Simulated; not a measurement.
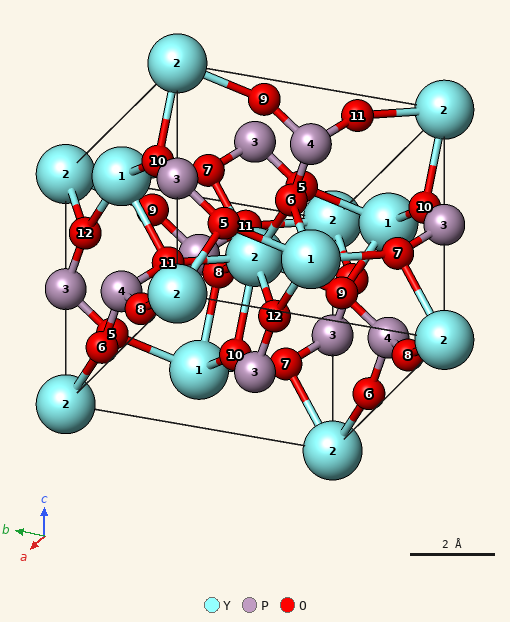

*The structure (ball-and-stick view of the cell 2 times as large as that of the calculation, set on its symmetry axes, seen at an oblique angle; atoms are numbered from 1 in the order of the input).*

Field-gradient calculation, with input and output: YPO4

- system: YPO4 (I4₁/amd, 12 atoms in the cell)
- method: DFT, PBE, plane waves, PAW, no spin polarisation

The structure derives from an entry of the Crystallography Open Database. Figures and captions count atoms from 1; the log counts them from 0 in places.

## The input
```yaml
crystal:
  lattice:
    - [-3.44735, 3.44735, 3.0138]
    - [3.44735, -3.44735, 3.0138]
    - [3.44735, 3.44735, -3.0138]
  atoms:
    - { symbol: "Y", position: [0.75, 0.25, 0.5] }
    - { symbol: "Y", position: [0.0, 0.0, 0.0] }
    - { symbol: P, position: [0.5, 0.5, 0.0] }
    - { symbol: P, position: [0.25, 0.75, 0.5] }
    - { symbol: O, position: [0.1661, 0.3408, 0.8253] }
    - { symbol: O, position: [0.0908, 0.7655, 0.6747] }
    - { symbol: O, position: [0.5155, 0.3408, 0.1747] }
    - { symbol: O, position: [0.0908, 0.4161, 0.3253] }
    - { symbol: O, position: [0.5839, 0.9092, 0.6747] }
    - { symbol: O, position: [0.6592, 0.8339, 0.1747] }
    - { symbol: O, position: [0.2345, 0.9092, 0.3253] }
    - { symbol: O, position: [0.6592, 0.4845, 0.8253] }
kpoints:
  mp_grid: { grid: [5, 5, 5] }
scf:
  occupations: { method: fermi_dirac, width: 0.02 }
  lower_state_search: "off"
hamiltonian:
  xc: pbe
  pseudopotentials: { kind: paw }
output:
  forces: true
  stress: true
  populations: true
  efg: { quadrupole_moments_barn: { O: -0.02558 }, contact_densities: true }
```

Launch command:
```bash
dft run input.yaml --threads 1 --pin off --max-ram 2560MiB --backend cpu --events-out ev --progress --plain --runs-dir out
```

## Output
```
Y: output.efg is read without spin–orbit coupling, which moves field gradients at and beside such atoms by some per cent and up to a factor of two; PAW files take it under magnetization.noncollinear and magnetization.spin_orbit
Engine: dft, aarch64-unknown-linux-gnu
Pseudopotentials: kind: paw
Pseudopotential: Y, paw, valence charge 11, recommended cutoff 420 eV (normal), Y.paw
Pseudopotential: P, paw, valence charge 5, recommended cutoff 420 eV (normal), P.paw
Pseudopotential: O, paw, valence charge 6, recommended cutoff 420 eV (normal), O.paw
Functional definition: PBE
  parameter kappa = 0.804
  parameter beta = 0.06672455060314922
  exchange = pbe_x(kappa = kappa, mu = beta*pi^2/3)
  correlation = pbe_c(beta = beta)
Crystal: 12 atoms, lattice volume = 143.267 Å³
Basis set: ecut = 420 eV, 2783 PW (Γ), exchange–correlation on 80×80×80 points (8 copies of the dense FFT grid, shifted against one another)
Bands: 52, of which v1, the nominal top of the filled ones, is band 40 counted from 1 (39 counted from 0)
Symmetry: 16 space group operations
Space group: I41/amd (ITA 141), of the structure as read, at distance tolerance 5.2e-5 Å
k-points: 18 of 125
Non-local potential: Y, projectors of the file, l = 0: 3, l = 1: 2, l = 2: 2, l = 3: 1
Non-local potential: P, projectors of the file, l = 0: 2, l = 1: 2, l = 2: 2
Non-local potential: O, projectors of the file, l = 0: 2, l = 1: 2, l = 2: 1
PAW form: soft (Blöchl's): semilocal exchange-correlation on the pseudo side does not see the compensation charge
PAW one-centre angular grid: Y, 590 points (default); XC on 64 Gauss nodes
PAW one-centre angular grid: P, 110 points (default); XC on 64 Gauss nodes
PAW one-centre angular grid: O, 110 points (default); XC on 64 Gauss nodes
Initial density: superposition of atomic densities (neutral atoms: chi_scale 0, normalization atom), corrected by the library's trained network
Initial wavefunctions: pseudopotential atomic-orbital guess
Functional: x = pbe(κ = 0.804, μ = 0.2195149727645171), c = pbe(β = 0.06672455060314922)
SCF iter   1: F=—  HF=-13764.584844 eV  |F-HF|=—  |Δ(HF+E_count)|=         —  Δρ=1.68e-3  dr2=2.07e-3  ethr=1.77e-3  ⟨swp⟩=7.9  Hψ=4583  notcnv=0  defer=12
preconditioner: auto → Resta (q_TF=auto, 2.476 Å⁻¹)  ε∞=3.6  [insulator: Δε(μ)=5.989 eV  Ē_g=16.738 eV  σ=0.020 eV  W_gap=1.00  n_scr=42 (ndim 8)  ℏωp=27.0 eV  f_vac=0.038  D(μ)=0.00/eV (n_scr^D=0)  ε∞_Penn≈3.6]
SCF iter   2: F=—  HF=-13764.586889 eV  |F-HF|=—  |Δ(HF+E_count)|=   2.04e-3  Δρ=8.98e-4  dr2=6.44e-4  ethr=2.58e-6  ⟨swp⟩=3.2  Hψ=2259  notcnv=0  defer=80
SCF iter   3: F=—  HF=-13764.587908 eV  |F-HF|=—  |Δ(HF+E_count)|=   1.02e-3  Δρ=2.86e-4  dr2=1.05e-4  ethr=8.05e-7  ⟨swp⟩=2.9  Hψ=1704  notcnv=0  defer=80
SCF iter   4: F=—  HF=-13764.587885 eV  |F-HF|=—  |Δ(HF+E_count)|=   2.30e-5  Δρ=8.30e-5  dr2=1.02e-5  ethr=1.31e-7  ⟨swp⟩=2.0  Hψ=1249  notcnv=0  defer=80
SCF iter   5: F=—  HF=-13764.587944 eV  |F-HF|=—  |Δ(HF+E_count)|=   5.86e-5  Δρ=3.41e-5  dr2=1.93e-6  ethr=1.27e-8  ⟨swp⟩=2.1  Hψ=1438  notcnv=0  defer=80
SCF iter   6: F=-13764.587944 eV  HF=-13764.587944 eV  |F-HF|=2.22e-8  |Δ(HF+E_count)|=   4.32e-8  Δρ=7.11e-6  dr2=8.03e-8  ethr=1.25e-10  ⟨swp⟩=14.1  Hψ=5307  notcnv=0
SCF 1 converged in 6 iterations: F = -13764.587944 eV  dr2 = 8.03e-8
  greatest PAW one-centre occupation: 0.994 electrons in one spin orbital (limit 2), on the Y atom at site 1 (counted from 0), in its partial waves of l = 0
SCF converged after 6 iterations
Free energy (F): -13764.587944 eV
Harris-Foulkes:  -13764.587944 eV  (|F-HF|=2.22e-8)
Internal energy: -13764.587944 eV  (E = F + TS)
E sigma→0 (E₀):  -13764.587944 eV
Fermi energy:    9.749806 eV
--- Per-component energies (eV) ---
  E_band       = -295.046614
  E_kinetic    = 2195.320874
  E_local      = -4258.482552  (includes V_loc(G=0)·N_el)
  E_nonlocal   = 543.908588
  E_hartree    = 1462.544468
  E_xc         = -1071.858309
  E_vxc        = -1288.544884  (∫ρ·V_xc dr)
  E_paw        = -8058.139827  (= ΣΔE_a)
  E_vpaw       = -412.360208  (= ΣTr[D̂ρ^β])
  E_aug_tail   = 0.020252  (compensation charges beyond the density's cutoff)
  E_ewald      = -4577.901437
  E_smearing   = -0.000000  (= −TS)
  E_closure    = 0.000000  (closes the sum)
  Σ components = -13764.587944   (vs F -13764.587944, Δ=0.00e0)
--- Forces (eV/Å), atoms counted from 1 ---
  atom   1  Y      0.00000000    -0.00000000     0.00000000
  atom   2  Y      0.00000000    -0.00000000     0.00000000
  atom   3  P     -0.00000000    -0.00000000     0.00000000
  atom   4  P     -0.00000000    -0.00000000     0.00000000
  atom   5  O     -0.00000000    -0.46791470    -0.37287663
  atom   6  O      0.46791470     0.00000000    -0.37287663
  atom   7  O      0.00000000     0.46791470    -0.37287663
  atom   8  O     -0.46791470    -0.00000000    -0.37287663
  atom   9  O      0.00000000     0.46791470     0.37287663
  atom  10  O      0.46791470     0.00000000     0.37287663
  atom  11  O      0.00000000    -0.46791470     0.37287663
  atom  12  O     -0.46791470     0.00000000     0.37287663
  max |Σ_I F_I| component: 5.55e-17 eV/Å
--- Stress (GPa, compression-positive) ---
        5.305440       0.000000      -0.000000
        0.000000       5.305440       0.000000
        0.000000      -0.000000       5.591794
  P = ⅓ Tr σ = 5.4009 GPa (54.009 kbar)
--- PAW observables at the nuclei: V_zz in 10²¹ V/m², potentials from the cell's mean, atoms counted from 1 ---
  atom   1  Y  V_zz =    -2.832030   η = 0.0000   by run symmetry: allowed
            electrostatic potential = -5714.114956 V   contact ρ = 443888.722118 e/Å³
  atom   2  Y  V_zz =    -2.832030   η = 0.0000   by run symmetry: allowed
            electrostatic potential = -5714.114956 V   contact ρ = 443888.722118 e/Å³
  atom   3  P  V_zz =    -0.705687   η = 0.0000   by run symmetry: allowed
            electrostatic potential = -1492.081274 V   contact ρ = 16007.294238 e/Å³
  atom   4  P  V_zz =    -0.705687   η = 0.0000   by run symmetry: allowed
            electrostatic potential = -1492.081274 V   contact ρ = 16007.294238 e/Å³
  atom   5  O  V_zz =    +8.808671   η = 0.1836   by run symmetry: allowed   C_q = -5.4484 MHz
            electrostatic potential = -623.629920 V   contact ρ = 2155.665363 e/Å³
  atom   6  O  V_zz =    +8.808671   η = 0.1836   by run symmetry: allowed   C_q = -5.4484 MHz
            electrostatic potential = -623.629920 V   contact ρ = 2155.665363 e/Å³
  atom   7  O  V_zz =    +8.808671   η = 0.1836   by run symmetry: allowed   C_q = -5.4484 MHz
            electrostatic potential = -623.629920 V   contact ρ = 2155.665363 e/Å³
  atom   8  O  V_zz =    +8.808671   η = 0.1836   by run symmetry: allowed   C_q = -5.4484 MHz
            electrostatic potential = -623.629920 V   contact ρ = 2155.665363 e/Å³
  atom   9  O  V_zz =    +8.808671   η = 0.1836   by run symmetry: allowed   C_q = -5.4484 MHz
            electrostatic potential = -623.629920 V   contact ρ = 2155.665363 e/Å³
  atom  10  O  V_zz =    +8.808671   η = 0.1836   by run symmetry: allowed   C_q = -5.4484 MHz
            electrostatic potential = -623.629920 V   contact ρ = 2155.665363 e/Å³
  atom  11  O  V_zz =    +8.808671   η = 0.1836   by run symmetry: allowed   C_q = -5.4484 MHz
            electrostatic potential = -623.629920 V   contact ρ = 2155.665363 e/Å³
  atom  12  O  V_zz =    +8.808671   η = 0.1836   by run symmetry: allowed   C_q = -5.4484 MHz
            electrostatic potential = -623.629920 V   contact ρ = 2155.665363 e/Å³
--- Band table (eV; the first three rows and the last of 18) ---
  k-point 0: bands = ["-33.1417", "-33.1064", "-13.8173", "-13.7188", "-13.7188", "-13.6435", "-13.5255", "-13.2167", "-13.1865", "-13.1865", "-10.6768", "-10.5709", "-10.5709", "-10.3429", "-10.1373", "-10.1373", "-1.3112", "-0.2840", "0.9786", "1.3841", "1.3841", "1.8044", "2.3090", "2.3090", "2.9374", "3.2479", "3.8925", "3.9601", "4.1328", "4.1328", "5.3311", "5.3311", "5.5078", "5.6359", "6.0266", "6.0266", "6.2679", "6.2679", "6.2762", "6.7757", "12.9801", "12.9829", "13.7749", "14.1111", "14.1128", "14.1128", "14.1952", "14.1952", "14.7500", "14.8085", "15.5438", "16.7764"]
  k-point 1: bands = ["-33.1383", "-33.1098", "-13.8875", "-13.8288", "-13.7971", "-13.6345", "-13.5675", "-13.1450", "-13.0419", "-12.9666", "-10.7045", "-10.6379", "-10.4864", "-10.3904", "-10.2633", "-10.1700", "-1.0811", "-0.1983", "1.1543", "1.3059", "1.3418", "2.0090", "2.0863", "2.1076", "3.0834", "3.3924", "3.8180", "4.0517", "4.1185", "4.1594", "5.1287", "5.3096", "5.4321", "5.5318", "5.8935", "5.9253", "6.2227", "6.2397", "6.2781", "6.6554", "12.8237", "13.3231", "13.5471", "13.9222", "14.0452", "14.0744", "14.1184", "14.5730", "15.0349", "15.3456", "15.6861", "16.7388"]
  k-point 2: bands = ["-33.1295", "-33.1186", "-13.9464", "-13.9412", "-13.8923", "-13.7970", "-13.3478", "-13.1798", "-12.7821", "-12.7282", "-10.6991", "-10.6532", "-10.5368", "-10.5168", "-10.3626", "-10.2522", "-0.5508", "-0.1614", "1.3426", "1.3795", "1.5905", "1.6623", "1.6908", "2.0256", "3.3136", "3.5360", "3.7855", "4.1463", "4.4132", "4.4807", "4.5237", "5.0839", "5.0864", "5.2605", "5.9315", "5.9547", "6.0994", "6.1333", "6.2833", "6.4104", "12.7450", "13.0040", "13.7647", "13.8506", "13.8866", "13.9860", "14.9277", "15.0929", "15.2500", "15.7984", "15.8422", "16.2504"]
  k-point 17: bands = ["-33.1256", "-33.1223", "-13.9420", "-13.7802", "-13.7561", "-13.5805", "-13.5364", "-13.2515", "-13.1655", "-12.9349", "-10.6257", "-10.5501", "-10.5141", "-10.4281", "-10.2646", "-10.1811", "-0.7755", "-0.6551", "1.3189", "1.4323", "1.6835", "1.8142", "2.0278", "2.2331", "3.3656", "3.4627", "3.8117", "3.8312", "4.6535", "4.7483", "4.7903", "4.9409", "5.3580", "5.4606", "5.7416", "5.7606", "5.8066", "5.9615", "6.0938", "6.1321", "13.3351", "13.4845", "13.7988", "14.1365", "14.2758", "14.3646", "14.4065", "14.6198", "14.7450", "14.7631", "16.5437", "16.7495"]
--- Löwdin populations: 12 sites ---
  site symbol       q [e]
     0      Y      9.7657
     1      Y      9.7657
     2      P      2.8237
     3      P      2.8237
     4      O      6.7437
     5      O      6.7437
     6      O      6.7437
     7      O      6.7437
     8      O      6.7437
     9      O      6.7437
    10      O      6.7437
    11      O      6.7437
  spilling = 0.010889 (of n_electrons = 80.000000)
```

## File populations.tsv
```
# site	symbol	l	j	q
# orbitals = lowdin
# n_electrons = 80.000000
# spilling = 0.010889
0	Y	0_4S	-	1.974410
0	Y	0_5S	-	0.335477
0	Y	1_4P	-	5.982908
0	Y	2_4D	-	1.472944
1	Y	0_4S	-	1.974410
1	Y	0_5S	-	0.335477
1	Y	1_4P	-	5.982908
1	Y	2_4D	-	1.472944
2	P	0_3S	-	0.776126
2	P	1_3P	-	2.047622
3	P	0_3S	-	0.776126
3	P	1_3P	-	2.047622
4	O	0_2S	-	1.668486
4	O	1_2P	-	5.075250
5	O	0_2S	-	1.668486
5	O	1_2P	-	5.075250
6	O	0_2S	-	1.668486
6	O	1_2P	-	5.075250
7	O	0_2S	-	1.668486
7	O	1_2P	-	5.075250
8	O	0_2S	-	1.668486
8	O	1_2P	-	5.075250
9	O	0_2S	-	1.668486
9	O	1_2P	-	5.075250
10	O	0_2S	-	1.668486
10	O	1_2P	-	5.075250
11	O	0_2S	-	1.668486
11	O	1_2P	-	5.075250
```

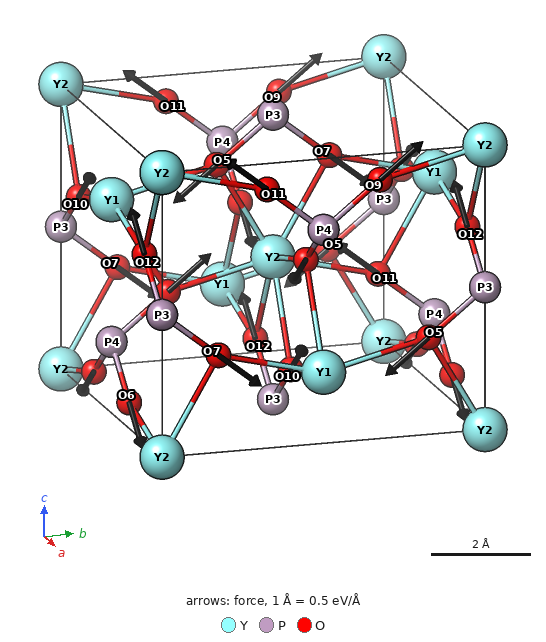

*Forces on the atoms as black arrows (ball-and-stick view of the cell 2 times as large as that of the calculation, set on its symmetry axes, seen slightly off an axis; atoms are numbered from 1 in the order of the input).*

The largest act on all 8 O atoms (0.60 eV/Å). The geometry is not a stationary point of this energy.

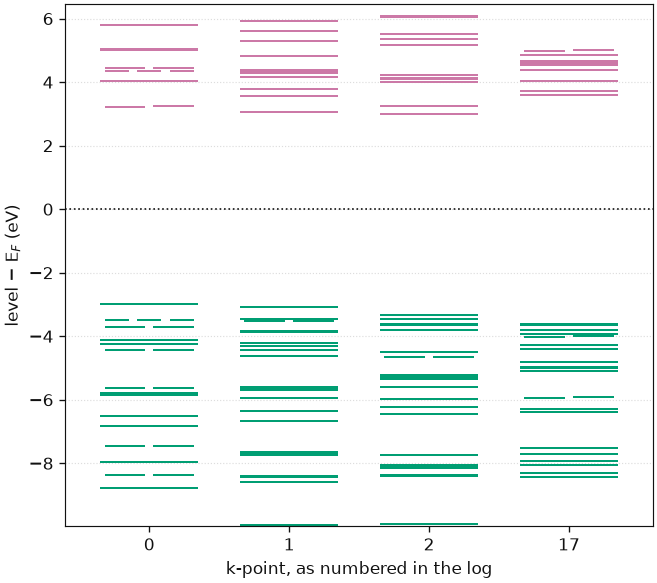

*Kohn–Sham levels near the Fermi level (dotted) at the few k-points that the log prints; levels within 0.02 eV of each other stand side by side.*

Among these points the highest filled and lowest empty levels are 5.97 eV apart, which is the gap on the mesh.

## Results in brief

| quantity | value |
| --- | --- |
| outcome | converged |
| space group (tolerance 0.01 Å) | I4₁/amd (141) |
| electrons treated | 80 |
| free energy | −13764.5879 eV |
| Fermi energy | 9.750 eV |
| gap on the k-point mesh | 5.97 eV |
| pressure | 5.40 GPa |
| field gradient V_zz (10²¹ V/m²) | Y −2.83, Y −2.83, P −0.71, P −0.71, O 8.81, O 8.81, O 8.81, O 8.81 (the first 8 of 12 sites) |
| largest force (length of the vector) | 0.598 eV/Å |
| hardware | 1 thread of Arm Neoverse V1, 24 GiB of memory available, shared host |
| wall time | 14 s |
| peak memory | 0.48 GiB |

## Remarks

Settings chosen away from the usual ones: scf.lower_state_search = "off". The program warns: the field gradients leave out spin–orbit coupling. The cell is under a pressure of 5.4 GPa at this level, so it is not at its equilibrium volume.
